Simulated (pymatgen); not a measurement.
# LiMnO₂ seen with X-rays and with neutrons

LiMnO₂ (space group I4₁/amd, No. 141); a = 5.650 Å and c = 9.242 Å. Both patterns were computed from this one structure by kinematic theory, for X-rays of 0.6887 Å and neutrons of 1 Å (nuclear scattering alone). The axis d doesn’t depend on the wavelength, so lines of the same planes stand at the same place.

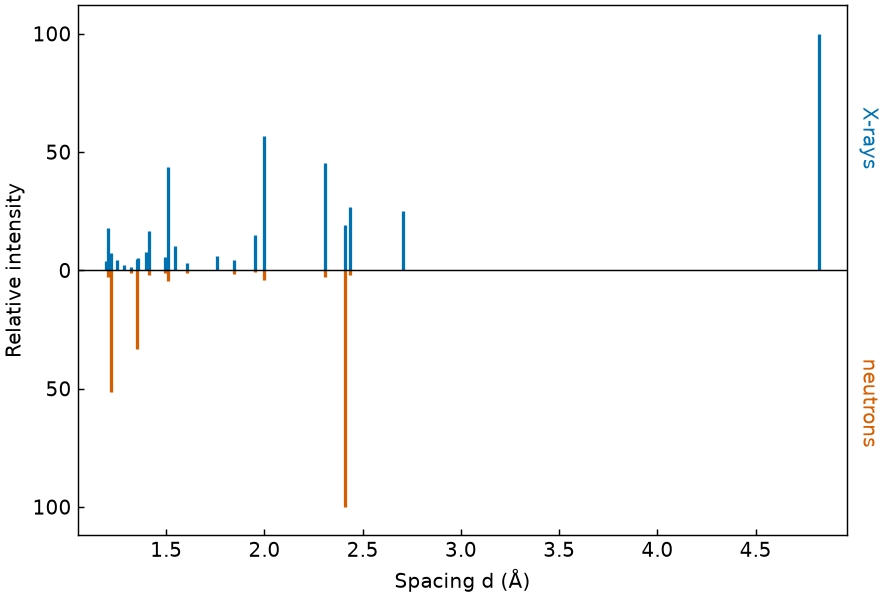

In the range that both cover, (101) (d = 4.821 Å) is the strongest line with X-rays and (202) (d = 2.410 Å) with neutrons. (202) goes from 19 % with X-rays to 100 % with neutrons. (220) goes from 57 % with X-rays to 4 % with neutrons. X-rays scatter from electrons, so Mn with 25 of them outweighs Li with 3, and the atoms' scattering falls off towards small d. Neutrons scatter from nuclei, without such a fall-off, and with scattering lengths that have nothing to do with the number of electrons: −3.7 fm for Mn, 5.8 fm for O and −1.9 fm for Li. The negative sign of Mn and Li means a phase opposite to that of the other nuclei. Both patterns are scaled to their strongest line in the range shown; lines under about 0.5 % are missing.

Run times and hardware (pymatgen, LiMnO2), all on 1 thread of AMD EPYC 9R45 (Zen 5), shared host:

| run | wall time |
| --- | --- |
| X-ray powder pattern | 1.2 s |
| neutron powder pattern | 1.2 s |
